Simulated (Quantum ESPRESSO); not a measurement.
# Vibrational spectrum of crystalline Au

Gold (Au, space group Fm3̄m, No. 225), with a = 4.079 Å. The phonons were computed with PBEsol in Quantum ESPRESSO by density-functional perturbation theory on 4 × 4 × 4 wavevectors, at the computed lattice constants. The density of states beside it is slightly smoothed.

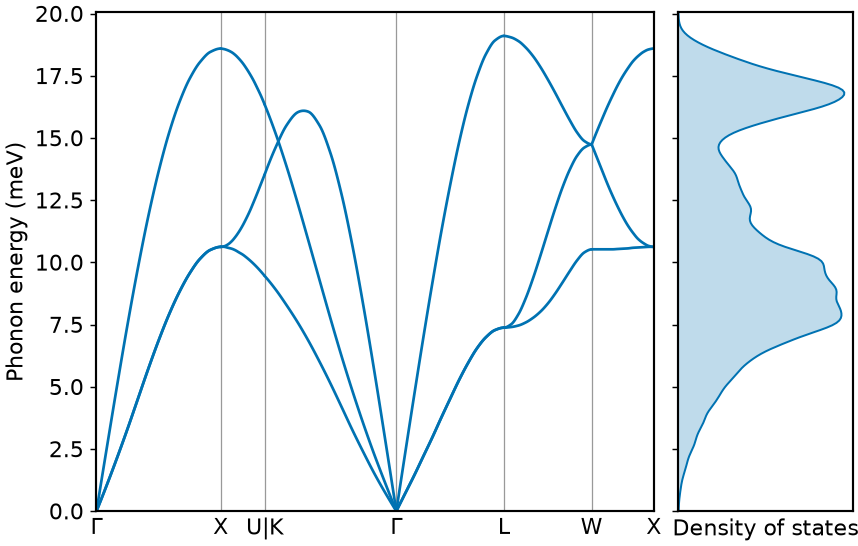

One atom in the primitive cell leaves just the three acoustic branches. On the lines shown the spectrum ends at 19.1 meV, at L. Half of the modes lie below 10.2 meV. Along Γ–X, for example, the two lowest branches coincide: they are the transverse acoustic pair, which reaches 10.6 meV at X. The slopes of the acoustic branches next to Γ give speeds of sound towards X of 1.2 km/s for the two transverse waves and 3.0 km/s for the longitudinal one.

| point | frequencies (meV) |
| --- | --- |
| Γ | 0.0 (3×) |
| X | 10.6 (2×), 18.6 |
| U, K | 9.5, 13.5, 16.4 |
| L | 7.4 (2×), 19.1 |
| W | 10.5, 14.7 (2×) |

Wall times in the study that this comes from, which may hold more runs than are used here (PBEsol, Au, 1 atom, k-mesh 16×16×16, cutoff 40 Ry, q-mesh 4×4×4), on shared hosts:

| program | run | hardware | wall time |
| --- | --- | --- | --- |
| Quantum ESPRESSO's ph.x | phonons by linear response | 4 MPI ranks of Arm Neoverse V1 | 22 min |
| Quantum ESPRESSO's matdyn.x | phonon dispersion | 1 thread of Arm Neoverse V1 | 0.46 s |

Each time is that of one step. Some steps read the files of earlier runs, which need not all be listed here.

[This study's Quantum ESPRESSO runs used version 7.5.]
